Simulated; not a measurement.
# Relaxation around Si on the Al site in Al₂O₃

Si on the Al site in Al₂O₃, a crystal with space group R3̄c: neutral, in a supercell of 80 atoms whose total spin moment was set to 1 μB. The atoms were relaxed with PBE.

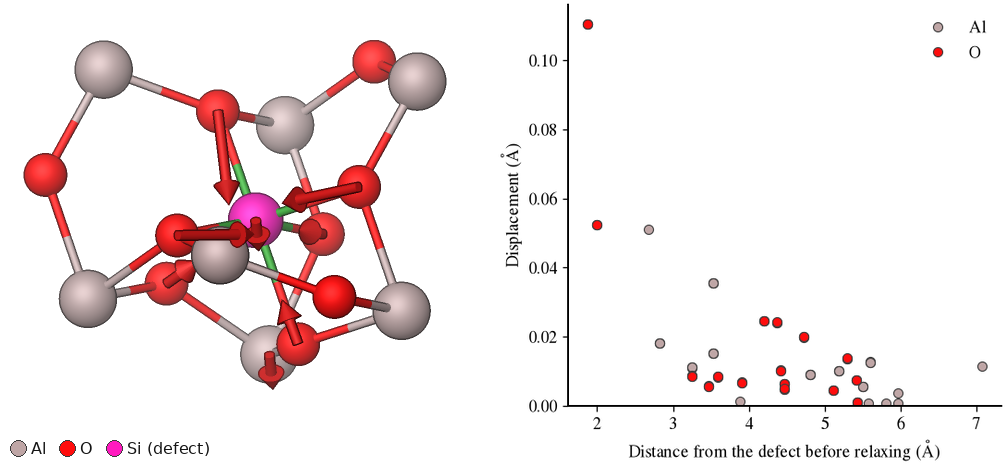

Left: the surroundings of the defect before relaxing, with arrows 14 times as long as the displacements. Right: how far each other atom moves.

The nearest neighbours of the Si atom are six O. Their distance from it shrinks from 1.93 to 1.85 Å on average. The largest displacement of another atom is 0.11 Å; beyond 4.8 Å, half the shortest distance between a defect and its periodic image, no atom moves by more than 0.02 Å.

Run time: 54 s on 4 threads of Arm Neoverse V2, shared host (relaxation of atoms, PBE, spin-polarised, Al31SiO48, 80 atoms, k-mesh 1×1×1, cutoff 420 eV).
